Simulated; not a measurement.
# In₂CoS₄: crystal structure

In₂CoS₄, cubic, space group Fd3̄m (No. 227), with a = 10.626 Å. Cell and atoms were relaxed with PBE.

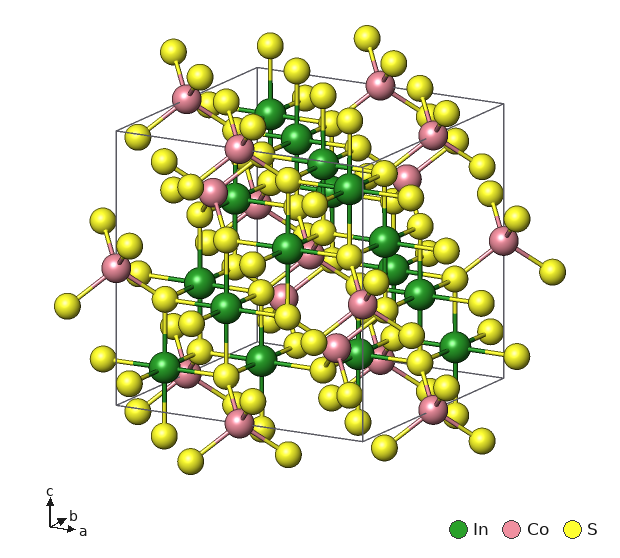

Thin lines mark the conventional cell. Atoms beyond the cell are drawn where they complete the neighbours of those inside.

Each In has six S neighbours, 2.64 Å away, at the corners of a regular octahedron. Around each Co lie four S, at the corners of a regular tetrahedron, 2.32 Å away. The InS₆ octahedra share edges with one another. No two CoS₄ tetrahedra have an atom in common. Each S is bound to one Co and three In. Taken together, the bonds run through the whole crystal in three dimensions.

With 8 formula units in a cell of 1199.8 Å³ the density is 4.61 g/cm³. The run says nothing on whether this crystal structure is the stable one.

Run time: 94 s on 4 threads of Arm Neoverse V1, shared host (cell relaxation, PBE, spin-polarised, In2CoS4, 14 atoms, k-mesh 6×6×6, cutoff 420 eV).
